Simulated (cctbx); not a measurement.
# Co: X-ray structure factors against experiment

Co, hexagonal, space group P6₃/mmc (No. 194), a = 2.503 Å and c = 4.059 Å. The computed values come from a density by PBE in GPAW (a 900 eV cutoff and 22 × 22 × 12 k-points); “free atoms” stands for superposed spherical atoms, computed with PBE as well. The run is spin-polarised and started ferromagnetic. The measured values come from quantitative convergent-beam electron diffraction near zone axes, 10 to 20 patterns a value, Debye–Waller factors refined with them and taken out, at 100 K (X. Sang, A. Kulovits, G. Wang and J. Wiezorek, arXiv:1210.6381 (2012)). Values are half those of the cell.

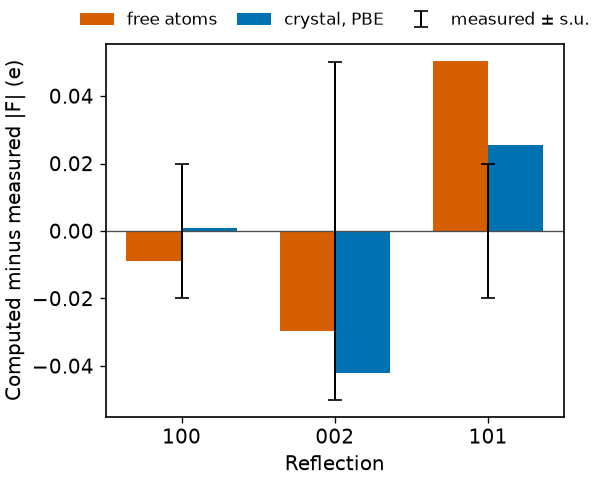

| reflection | measured (e) | free atoms (e) | crystal (e) |
| --- | --- | --- | --- |
| 100 | 9.97 ± 0.02 | 9.961 | 9.971 |
| 002 | 19.41 ± 0.05 | 19.381 | 19.368 |
| 101 | 16.29 ± 0.02 | 16.340 | 16.316 |

Summed over the reflections shown, the free atoms miss the measurement by 0.19 % and the crystal's density by 0.15 %. The largest miss of the computed density is on 002: 19.368 e against 19.41 ± 0.05 e measured.

Wall times in the study that this comes from, which may hold more runs than are used here (Co), on shared hosts:

| program | run | level | atoms | k-mesh | cutoff | hardware | wall time |
| --- | --- | --- | --- | --- | --- | --- | --- |
| GPAW | SCF and density | PBE, spin-polarised | 2 | 22×22×12 | 900 eV | 4 MPI ranks of Arm Neoverse V1 | 2.1 min |
| cctbx | structure factors | – | – | – | – | 1 thread of Arm Neoverse V1 | 0.26 s |

Each time is that of one step. Some steps read the files of earlier runs, which need not all be listed here.
